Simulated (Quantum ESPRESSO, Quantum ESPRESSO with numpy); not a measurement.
# Strain and the band edges of Cu2O (Cuprite)

What does a small strain do to the gap and valleys of Cu2O (Cuprite)?

Calculated with Quantum ESPRESSO 7.5; DFT PBEsol, scalar-relativistic, plane waves, PseudoDojo norm-conserving pseudopotentials.

**What experiment says.**

For Cu2O, cuprite (literature value for bulk), “Importance of surface oxygen vacancies for ultrafast hot carrier relaxation and transport in Cu2O” (2021, arxiv:2103.03167) quotes earlier work: band gap (direct band gap, experimental column) 2.17 eV; effective mass (electron mass at CBM (Gamma), isotropic) 0.99 m0 [A second experimental value, 0.98, is listed beside it].

This is a report of a sequence of runs, with most program output left out.

The database entry behind the starting cell differs from later determinations by our own check (0.1 to 0.3 % short, probably kX units), so it need not match the best structure at ambient conditions.

In doubt: a PseudoDojo file used here is known to give poor structures and forces, which bears on pressures, cells, forces and phonons.

## 1. Starting point

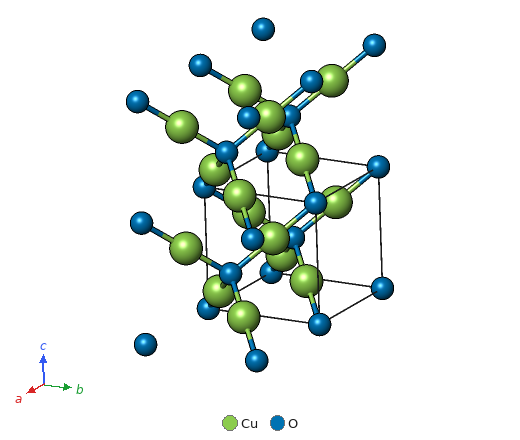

The starting structure, seen slightly off an axis (copper green, oxygen blue). 2×1×2 cells are drawn. Bonds to atoms that aren't drawn are left out. Some periodic images of atoms are drawn too.

## 2. Ground state

The self-consistent density of the unstrained cell, on which its band runs build.

Contents of scf.in:

```
&CONTROL
  calculation = 'scf'
  prefix      = 'x'
  outdir      = './tmp'
  pseudo_dir  = './pseudo'
  tprnfor     = .true.
  tstress     = .true.
/
&SYSTEM
  ibrav       = 0
  nat         = 6
  ntyp        = 2
  ecutwfc     = 92.0
  occupations = 'fixed'
  nbnd        = 46
/
&ELECTRONS
  conv_thr         = 1.0d-12
  mixing_beta      = 0.7
  electron_maxstep = 100
/
ATOMIC_SPECIES
 Cu     63.5460  Cu.upf
 O      15.9990  O.upf
CELL_PARAMETERS angstrom
     4.260000000    0.000000000    0.000000000
     0.000000000    4.260000000    0.000000000
     0.000000000    0.000000000    4.260000000
ATOMIC_POSITIONS crystal
 Cu     0.250000000   0.250000000   0.250000000
 Cu     0.250000000   0.750000000   0.750000000
 Cu     0.750000000   0.750000000   0.250000000
 Cu     0.750000000   0.250000000   0.750000000
 O      0.000000000   0.000000000   0.000000000
 O      0.500000000   0.500000000   0.500000000
K_POINTS automatic
 8 8 8 0 0 0
```

Started as:

```sh
$ OMP_NUM_THREADS=1 mpirun -n 4 pw.x -nk 4 -in scf.in > scf.out
```

The job ended after 2.4 min (4 MPI ranks of Arm Neoverse N1, shared host; peak memory 0.17 GiB; 9.6 min of CPU time).

Numbers from this step:

* free energy: -21515.8003 eV
* energy per atom: -3585.9667 eV
* volume per atom: 12.88 Å³
* gap on the ground-state mesh: 0.4634 eV

At this level the gap is 0.46 eV on the k-mesh of the self-consistent run, which can miss the band edges.

## 3. Curvature at the band edges

The curvature is taken from levels at small steps around each extremum, in 13 directions and at two step lengths.

Contents of bands.in:

```
&CONTROL
  verbosity = 'high'
  calculation = 'bands'
  prefix      = 'x'
  outdir      = './tmp'
  pseudo_dir  = './pseudo'
/
&SYSTEM
  nbnd = 56
  ibrav       = 0
  nat         = 6
  ntyp        = 2
  ecutwfc     = 92.0
  occupations = 'fixed'
/
&ELECTRONS
  diago_full_acc = .true.
  diago_thr_init = 1.0d-9
  conv_thr         = 1.0d-12
  mixing_beta      = 0.7
  electron_maxstep = 100
/
ATOMIC_SPECIES
 Cu     63.5460  Cu.upf
 O      15.9990  O.upf
CELL_PARAMETERS angstrom
     4.260000000    0.000000000    0.000000000
     0.000000000    4.260000000    0.000000000
     0.000000000    0.000000000    4.260000000
ATOMIC_POSITIONS crystal
 Cu     0.250000000   0.250000000   0.250000000
 Cu     0.250000000   0.750000000   0.750000000
 Cu     0.750000000   0.750000000   0.250000000
 Cu     0.750000000   0.250000000   0.750000000
 O      0.000000000   0.000000000   0.000000000
 O      0.500000000   0.500000000   0.500000000
K_POINTS crystal
 159
   0.000000000  0.000000000  0.000000000 1
   0.005424000  0.000000000  0.000000000 1
   0.000000000  0.005424000  0.000000000 1
   0.000000000  0.000000000  0.005424000 1
   0.003835348  0.003835348  0.000000000 1
   0.003835348 -0.003835348  0.000000000 1
   0.003835348  0.000000000  0.003835348 1
   0.003835348  0.000000000 -0.003835348 1
      [... 151 more points cut here ...]
```

Started as:

```sh
$ OMP_NUM_THREADS=1 mpirun -n 4 pw.x -nk 4 -in bands.in > bands.out
```

Wall time 4.4 min (4 MPI ranks); peak memory 0.1 GiB.

This step gave:

* gap: 0.4634 eV
* least direct gap at the extrema: 0.4634 eV

Principal masses from central differences at 0.008 and 0.03 1/Å; none where several bands meet, where no mass tensor could be fitted or where the gap at the point is too small for a parabola; 0.04 and 0.08 1/Å away from Γ, extrapolated to zero step, since the plane-wave count jumps with k. Band extrema:

| band | point | k1 | k2 | k3 | valleys in the zone | degeneracy | E - E_VBM (eV) | direct gap there (eV) | m1 (m_e) | m2 (m_e) | m3 (m_e) | DOS mass of one valley (m_e) | conductivity mass (m_e) | non-parabolicity (1/eV) |
| --- | --- | --- | --- | --- | --- | --- | --- | --- | --- | --- | --- | --- | --- | --- |
| conduction | Γ | 0 | 0 | 0 | 1 | 1 | 0.4634 | 0.4634 | 0.943 | 0.943 | 0.943 | 0.943 | 0.943 | - |
| valence | Γ | 0 | 0 | 0 | 1 | 3 | 0 | 0.4634 | - | - | - | - | - | - |
| valence | R | 0.5 | 0.5 | 0.5 | 1 | 3 | -0.5384 | 2.878 | - | - | - | - | - | - |

The refined gap is 0.463 eV, within a few meV of the value on the ground-state mesh. The valence top is threefold here, which spin–orbit coupling would split.

## 4. Ground state of the strained cell: uniform, +1 %

Uniform scaling of the cell gives the volume potentials and the stiffness against it.

The cell differs from the one that the last finished run ended in (a 4.260 → 4.303 Å, b 4.260 → 4.303 Å, c 4.260 → 4.303 Å).

Edit scf.in of step 2 so:

```diff
@@ -17,3 +17,3 @@
 &ELECTRONS
-  conv_thr         = 1.0d-12
+  conv_thr         = 1.0d-10
   mixing_beta      = 0.7
@@ -25,5 +25,5 @@
 CELL_PARAMETERS angstrom
-     4.260000000    0.000000000    0.000000000
-     0.000000000    4.260000000    0.000000000
-     0.000000000    0.000000000    4.260000000
+     4.302600000    0.000000000    0.000000000
+     0.000000000    4.302600000    0.000000000
+     0.000000000    0.000000000    4.302600000
 ATOMIC_POSITIONS crystal
@@ -36,2 +36,2 @@
 K_POINTS automatic
- 8 8 8 0 0 0
+ 6 6 6 0 0 0
```

Started as:

```sh
$ OMP_NUM_THREADS=1 mpirun -n 4 pw.x -nk 4 -in scf.in > scf.out
```

The job ended after 72 s (4 MPI ranks; peak memory 0.17 GiB; 4.8 min of CPU time).

## 5. Strained cell: uniform, +1 %

The levels at the band extrema in this cell.

Contents of bands.in:

```
&CONTROL
  verbosity = 'high'
  calculation = 'bands'
  prefix      = 'x'
  outdir      = './tmp'
  pseudo_dir  = './pseudo'
/
&SYSTEM
  nbnd = 54
  ibrav       = 0
  nat         = 6
  ntyp        = 2
  ecutwfc     = 92.0
  occupations = 'fixed'
/
&ELECTRONS
  diago_full_acc = .true.
  diago_thr_init = 1.0d-9
  conv_thr         = 1.0d-10
  mixing_beta      = 0.7
  electron_maxstep = 100
/
ATOMIC_SPECIES
 Cu     63.5460  Cu.upf
 O      15.9990  O.upf
CELL_PARAMETERS angstrom
     4.302600000    0.000000000    0.000000000
     0.000000000    4.302600000    0.000000000
     0.000000000    0.000000000    4.302600000
ATOMIC_POSITIONS crystal
 Cu     0.250000000   0.250000000   0.250000000
 Cu     0.250000000   0.750000000   0.750000000
 Cu     0.750000000   0.750000000   0.250000000
 Cu     0.750000000   0.250000000   0.750000000
 O      0.000000000   0.000000000   0.000000000
 O      0.500000000   0.500000000   0.500000000
K_POINTS crystal
 2
   0.000000000  0.000000000  0.000000000 1
   0.000000000  0.000000000  0.000000000 1
```

Started as:

```sh
$ OMP_NUM_THREADS=1 mpirun -n 4 pw.x -nk 4 -in bands.in > bands.out
```

Wall time 5.6 s (4 MPI ranks); peak memory 0.17 GiB; 22 s of CPU time.

From the highest filled level of the list; bands 1 to 44 are filled. Levels at the listed points:

| k1 | k2 | k3 | band 42 (eV) | band 43 (eV) | band 44 (eV) | band 45 (eV) | band 46 (eV) | band 47 (eV) |
| --- | --- | --- | --- | --- | --- | --- | --- | --- |
| 0 | 0 | 0 | 0 | 0 | 0 | 0.3973 | 1.234 | 1.234 |
| 0 | 0 | 0 | 0 | 0 | 0 | 0.3973 | 1.234 | 1.234 |

## 6. Ground state of the strained cell: uniform, -1 %

The opposite sign, so that central differences cancel the even orders.

The cell differs from the one that the last finished run ended in (a 4.303 → 4.217 Å, b 4.303 → 4.217 Å, c 4.303 → 4.217 Å).

Edit scf.in of step 4 so:

```diff
@@ -25,5 +25,5 @@
 CELL_PARAMETERS angstrom
-     4.302600000    0.000000000    0.000000000
-     0.000000000    4.302600000    0.000000000
-     0.000000000    0.000000000    4.302600000
+     4.217400000    0.000000000    0.000000000
+     0.000000000    4.217400000    0.000000000
+     0.000000000    0.000000000    4.217400000
 ATOMIC_POSITIONS crystal
```

Started as:

```sh
$ OMP_NUM_THREADS=1 mpirun -n 4 pw.x -nk 4 -in scf.in > scf.out
```

Wall time 74 s (4 MPI ranks); peak memory 0.17 GiB; 4.9 min of CPU time.

## 7. Strained cell: uniform, -1 %

Edit bands.in of step 5 so:

```diff
@@ -26,5 +26,5 @@
 CELL_PARAMETERS angstrom
-     4.302600000    0.000000000    0.000000000
-     0.000000000    4.302600000    0.000000000
-     0.000000000    0.000000000    4.302600000
+     4.217400000    0.000000000    0.000000000
+     0.000000000    4.217400000    0.000000000
+     0.000000000    0.000000000    4.217400000
 ATOMIC_POSITIONS crystal
```

Started as:

```sh
$ OMP_NUM_THREADS=1 mpirun -n 4 pw.x -nk 4 -in bands.in > bands.out
```

The job ended after 5.4 s (4 MPI ranks; peak memory 0.17 GiB).

From the highest filled level of the list; bands 1 to 44 are filled. Levels at the listed points:

| k1 | k2 | k3 | band 42 (eV) | band 43 (eV) | band 44 (eV) | band 45 (eV) | band 46 (eV) | band 47 (eV) |
| --- | --- | --- | --- | --- | --- | --- | --- | --- |
| 0 | 0 | 0 | 0 | 0 | 0 | 0.5345 | 1.023 | 1.023 |
| 0 | 0 | 0 | 0 | 0 | 0 | 0.5345 | 1.023 | 1.023 |

## 8. Ground state of the strained cell: along z, +1 %

A stretch along z lowers the symmetry: it can split degenerate edges and shift valleys on the z axis against those on x and y.

The cell differs from the one that the last finished run ended in (a 4.217 → 4.260 Å, b 4.217 → 4.260 Å, c 4.217 → 4.303 Å).

Edit scf.in of step 6 so:

```diff
@@ -25,5 +25,5 @@
 CELL_PARAMETERS angstrom
-     4.217400000    0.000000000    0.000000000
-     0.000000000    4.217400000    0.000000000
-     0.000000000    0.000000000    4.217400000
+     4.260000000    0.000000000    0.000000000
+     0.000000000    4.260000000    0.000000000
+     0.000000000    0.000000000    4.302600000
 ATOMIC_POSITIONS crystal
```

Started as:

```sh
$ OMP_NUM_THREADS=1 mpirun -n 4 pw.x -nk 4 -in scf.in > scf.out
```

Wall time 2.2 min (4 MPI ranks); peak memory 0.17 GiB.

## 9. Strained cell: along z, +1 %

Edit bands.in of step 7 so:

```diff
@@ -26,5 +26,5 @@
 CELL_PARAMETERS angstrom
-     4.217400000    0.000000000    0.000000000
-     0.000000000    4.217400000    0.000000000
-     0.000000000    0.000000000    4.217400000
+     4.260000000    0.000000000    0.000000000
+     0.000000000    4.260000000    0.000000000
+     0.000000000    0.000000000    4.302600000
 ATOMIC_POSITIONS crystal
```

Started as:

```sh
$ OMP_NUM_THREADS=1 mpirun -n 4 pw.x -nk 4 -in bands.in > bands.out
```

Elapsed: 5.5 s, on 4 MPI ranks; peak memory 0.17 GiB.

From the highest filled level of the list; bands 1 to 44 are filled. Levels at the listed points:

| k1 | k2 | k3 | band 42 (eV) | band 43 (eV) | band 44 (eV) | band 45 (eV) | band 46 (eV) | band 47 (eV) |
| --- | --- | --- | --- | --- | --- | --- | --- | --- |
| 0 | 0 | 0 | -0.0239 | 0 | 0 | 0.4328 | 1.114 | 1.202 |
| 0 | 0 | 0 | -0.0239 | 0 | 0 | 0.4328 | 1.114 | 1.202 |

## 10. Ground state of the strained cell: along z, -1 %

The cell differs from the one that the last finished run ended in (c 4.303 → 4.217 Å).

Edit scf.in of step 8 so:

```diff
@@ -27,3 +27,3 @@
      0.000000000    4.260000000    0.000000000
-     0.000000000    0.000000000    4.302600000
+     0.000000000    0.000000000    4.217400000
 ATOMIC_POSITIONS crystal
```

Started as:

```sh
$ OMP_NUM_THREADS=1 mpirun -n 4 pw.x -nk 4 -in scf.in > scf.out
```

It took 2.4 min on 4 MPI ranks; peak memory 0.17 GiB; 9.4 min of CPU time.

## 11. Strained cell: along z, -1 %

Edit bands.in of step 9 so:

```diff
@@ -28,3 +28,3 @@
      0.000000000    4.260000000    0.000000000
-     0.000000000    0.000000000    4.302600000
+     0.000000000    0.000000000    4.217400000
 ATOMIC_POSITIONS crystal
```

Started as:

```sh
$ OMP_NUM_THREADS=1 mpirun -n 4 pw.x -nk 4 -in bands.in > bands.out
```

Wall time 5.5 s (4 MPI ranks); peak memory 0.17 GiB; 22 s of CPU time.

From the highest filled level of the list; bands 1 to 44 are filled. Levels at the listed points:

| k1 | k2 | k3 | band 42 (eV) | band 43 (eV) | band 44 (eV) | band 45 (eV) | band 46 (eV) | band 47 (eV) |
| --- | --- | --- | --- | --- | --- | --- | --- | --- |
| 0 | 0 | 0 | -0.0241 | -0.0241 | 0 | 0.4704 | 1.034 | 1.126 |
| 0 | 0 | 0 | -0.0241 | -0.0241 | 0 | 0.4704 | 1.034 | 1.126 |

## 12. Ground state of the strained cell: shear along [111], +1 %

A shear along [111] gives the trigonal potential and C44. The ions follow it, since the sublattices can shift against each other.

The cell differs from the one that the last finished run ended in (c 4.217 → 4.260 Å, α 90.0 → 88.8°, β 90.0 → 88.8°, γ 90.0 → 88.8°).

Contents of relax.in:

```
&CONTROL
  calculation   = 'relax'
  prefix        = 'x'
  outdir        = './tmp'
  pseudo_dir    = './pseudo'
  tprnfor       = .true.
  tstress       = .true.
  forc_conv_thr = 1.5d-04
  etot_conv_thr = 1.0d-06
  nstep         = 40
/
&SYSTEM
  ibrav       = 0
  nat         = 6
  ntyp        = 2
  ecutwfc     = 92.0
  occupations = 'fixed'
  nbnd        = 46
/
&ELECTRONS
  conv_thr         = 1.0d-10
  mixing_beta      = 0.7
  electron_maxstep = 100
/
&IONS
/
ATOMIC_SPECIES
 Cu     63.5460  Cu.upf
 O      15.9990  O.upf
CELL_PARAMETERS angstrom
     4.260000000    0.042600000    0.042600000
     0.042600000    4.260000000    0.042600000
     0.042600000    0.042600000    4.260000000
ATOMIC_POSITIONS crystal
 Cu     0.250000000   0.250000000   0.250000000
 Cu     0.250000000   0.750000000   0.750000000
 Cu     0.750000000   0.750000000   0.250000000
 Cu     0.750000000   0.250000000   0.750000000
 O      0.000000000   0.000000000   0.000000000
 O      0.500000000   0.500000000   0.500000000
K_POINTS automatic
 6 6 6 0 0 0
```

Started as:

```sh
$ OMP_NUM_THREADS=1 mpirun -n 4 pw.x -nk 4 -in relax.in > relax.out
```

Run time: 7.8 min. Hardware: 4 MPI ranks; peak memory 0.17 GiB.

The relaxation ends 2.7 meV an atom lower, with a largest force of 4.2e-4 eV/Å.

## 13. Strained cell: shear along [111], +1 %

Contents of bands.in:

```
&CONTROL
  verbosity = 'high'
  calculation   = 'bands'
  prefix        = 'x'
  outdir        = './tmp'
  pseudo_dir    = './pseudo'
/
&SYSTEM
  nbnd = 54
  ibrav       = 0
  nat         = 6
  ntyp        = 2
  ecutwfc     = 92.0
  occupations = 'fixed'
/
&ELECTRONS
  diago_full_acc = .true.
  diago_thr_init = 1.0d-9
  conv_thr         = 1.0d-10
  mixing_beta      = 0.7
  electron_maxstep = 100
/
ATOMIC_SPECIES
 Cu     63.5460  Cu.upf
 O      15.9990  O.upf
CELL_PARAMETERS angstrom
     4.260000000    0.042600000    0.042600000
     0.042600000    4.260000000    0.042600000
     0.042600000    0.042600000    4.260000000
ATOMIC_POSITIONS crystal
 Cu     0.250000000   0.250000000   0.250000000
 Cu     0.250000000   0.750000000   0.750000000
 Cu     0.750000000   0.750000000   0.250000000
 Cu     0.750000000   0.250000000   0.750000000
 O      0.004393856   0.004393856   0.004393856
 O      0.495606144   0.495606144   0.495606144
K_POINTS crystal
 2
   0.000000000  0.000000000  0.000000000 1
   0.000000000  0.000000000  0.000000000 1
```

Started as:

```sh
$ OMP_NUM_THREADS=1 mpirun -n 4 pw.x -nk 4 -in bands.in > bands.out
```

The job ended after 5.7 s (4 MPI ranks; peak memory 0.17 GiB; 22 s of CPU time).

From the highest filled level of the list; bands 1 to 44 are filled. Levels at the listed points:

| k1 | k2 | k3 | band 42 (eV) | band 43 (eV) | band 44 (eV) | band 45 (eV) | band 46 (eV) | band 47 (eV) |
| --- | --- | --- | --- | --- | --- | --- | --- | --- |
| 0 | 0 | 0 | -0.0366 | -0.0366 | 0 | 0.4387 | 1.11 | 1.11 |
| 0 | 0 | 0 | -0.0366 | -0.0366 | 0 | 0.4387 | 1.11 | 1.11 |

## 14. Ground state of the strained cell: shear along [111], -1 %

The same strain reversed: the difference of the two runs gives the linear term.

The cell differs from the one that the last finished run ended in (α 88.8 → 91.1°, β 88.8 → 91.1°, γ 88.8 → 91.1°).

Edit relax.in of step 12 so:

```diff
@@ -30,5 +30,5 @@
 CELL_PARAMETERS angstrom
-     4.260000000    0.042600000    0.042600000
-     0.042600000    4.260000000    0.042600000
-     0.042600000    0.042600000    4.260000000
+     4.260000000   -0.042600000   -0.042600000
+    -0.042600000    4.260000000   -0.042600000
+    -0.042600000   -0.042600000    4.260000000
 ATOMIC_POSITIONS crystal
```

Started as:

```sh
$ OMP_NUM_THREADS=1 mpirun -n 4 pw.x -nk 4 -in relax.in > relax.out
```

Wall time 7.9 min (4 MPI ranks); peak memory 0.17 GiB; 32 min of CPU time.

The relaxation ends 3.1 meV an atom lower, with a largest force of 2.3e-4 eV/Å.

## 15. Strained cell: shear along [111], -1 %

Edit bands.in of step 13 so:

```diff
@@ -26,5 +26,5 @@
 CELL_PARAMETERS angstrom
-     4.260000000    0.042600000    0.042600000
-     0.042600000    4.260000000    0.042600000
-     0.042600000    0.042600000    4.260000000
+     4.260000000   -0.042600000   -0.042600000
+    -0.042600000    4.260000000   -0.042600000
+    -0.042600000   -0.042600000    4.260000000
 ATOMIC_POSITIONS crystal
@@ -34,4 +34,4 @@
  Cu     0.750000000   0.250000000   0.750000000
- O      0.004393856   0.004393856   0.004393856
- O      0.495606144   0.495606144   0.495606144
+ O     -0.004674306  -0.004674306  -0.004674306
+ O      0.504674306   0.504674306   0.504674306
 K_POINTS crystal
```

Started as:

```sh
$ OMP_NUM_THREADS=1 mpirun -n 4 pw.x -nk 4 -in bands.in > bands.out
```

Run time: 6.2 s. Hardware: 4 MPI ranks; peak memory 0.17 GiB; 25 s of CPU time.

From the highest filled level of the list; bands 1 to 44 are filled. Levels at the listed points:

| k1 | k2 | k3 | band 42 (eV) | band 43 (eV) | band 44 (eV) | band 45 (eV) | band 46 (eV) | band 47 (eV) |
| --- | --- | --- | --- | --- | --- | --- | --- | --- |
| 0 | 0 | 0 | -0.0418 | 0 | 0 | 0.449 | 1.121 | 1.121 |
| 0 | 0 | 0 | -0.0418 | 0 | 0 | 0.449 | 1.121 | 1.121 |

## 16. Deformation potentials

Levels of different cells share no zero. Differences between bands need none; single edges are taken against the potential at the nuclei and a deep semicore band.

This step: DFT PBEsol, scalar-relativistic, plane waves, PseudoDojo norm-conserving pseudopotentials (Quantum ESPRESSO with numpy post-processing).

Numbers from this step:

```
conduction volume potential             : -5.54 eV, from the deepest semicore band
valence volume potential                : -3.254 eV, from the deepest semicore band
shear deformation potential b           : -0.8 eV (Bir-Pikus, valence band at Γ)
shear deformation potential d           : 0.754 eV (Bir-Pikus, valence band at Γ)
volume deformation potential of the gap : -2.286 eV, dE_gap/dlnV
```

Central differences at +-0.01; hydro per unit volume strain; trig: xy = yz = xz; mean over a degenerate set; potential at the nuclei: smooth potential under a Gaussian of 0.2 Å, mean over atoms; neither reference gives absolute potentials. Deformation, by row:

| strain | band | point | kx (Å⁻¹) | ky (Å⁻¹) | kz (Å⁻¹) | dE/d(strain), from the electrostatic potential at the nuclei (eV) | the same from the deepest semicore band (eV) | lowest branch less the mean (eV) | highest branch less the mean (eV) |
| --- | --- | --- | --- | --- | --- | --- | --- | --- | --- |
| hydro | conduction | Γ | 0 | 0 | 0 | -5.686 | -5.54 | - | - |
| hydro | valence | Γ | 0 | 0 | 0 | -3.4 | -3.254 | 0 | 0 |
| zz | conduction | Γ | 0 | 0 | 0 | -5.683 | -5.533 | - | - |
| zz | valence | Γ | 0 | 0 | 0 | -3.399 | -3.249 | -1.6 | 0.8 |
| trig | conduction | Γ | 0 | 0 | 0 | 0.011 | -0.977 | - | - |
| trig | valence | Γ | 0 | 0 | 0 | 0.004 | -0.984 | -1.306 | 2.613 |

One per cent more volume, by uniform scaling, moves the gap of 0.46 eV by -23 meV.

## 17. Summary of results

```
conduction volume potential             : -5.54 eV, from the deepest semicore band
valence volume potential                : -3.254 eV, from the deepest semicore band
shear deformation potential b           : -0.8 eV (Bir-Pikus, valence band at Γ)
shear deformation potential d           : 0.754 eV (Bir-Pikus, valence band at Γ)
volume deformation potential of the gap : -2.286 eV, dE_gap/dlnV
```

What this shows: The gap changes by -2.29 eV per unit of uniform volume strain; no pressure coefficient is given, since the simple scheme used here fails for monoclinic and triclinic cells, for very soft cells and where levels near the edge can cross. Uniform shrinking of the cell opens the gap. Differences between bands need no reference. Shifts of a single edge depend on the reference, and neither one used here is absolute. Without spin–orbit coupling the valence top is threefold; the coupling would split off one band and change the heavy-hole masses.

Calculation against experiment:

| quantity | measured | PBEsol PseudoDojo norm-conserving, Quantum ESPRESSO |
| --- | --- | --- |
| band gap (direct gap) (eV) | 2.17 | 0.46 (-1.71 eV) |
| effective mass (band mass at the minimum) (m_e) | 0.99 | 0.94 (-4.7 %) |

Measured values from arxiv:2103.03167 (2021).

Verdict: The band gap is off by -1.71 eV: a clear miss. Local and semilocal functionals usually give gaps below the measured ones. Zero-point and thermal motion shift the measured gap. The effective mass is off by -4.7 %: good agreement.

[Launcher and loader lines and one remark on files are left out of these logs.]

[Logs are printed without paths, hosts, clocks, repeated set-up lines and the standing remarks that a program may print on its own settings, such as how far it seeks lower states.]

[Hosts, paths, dates, database ids (printed as entryN), source tags and the programs' standing remarks are cut or masked in the printed files.]
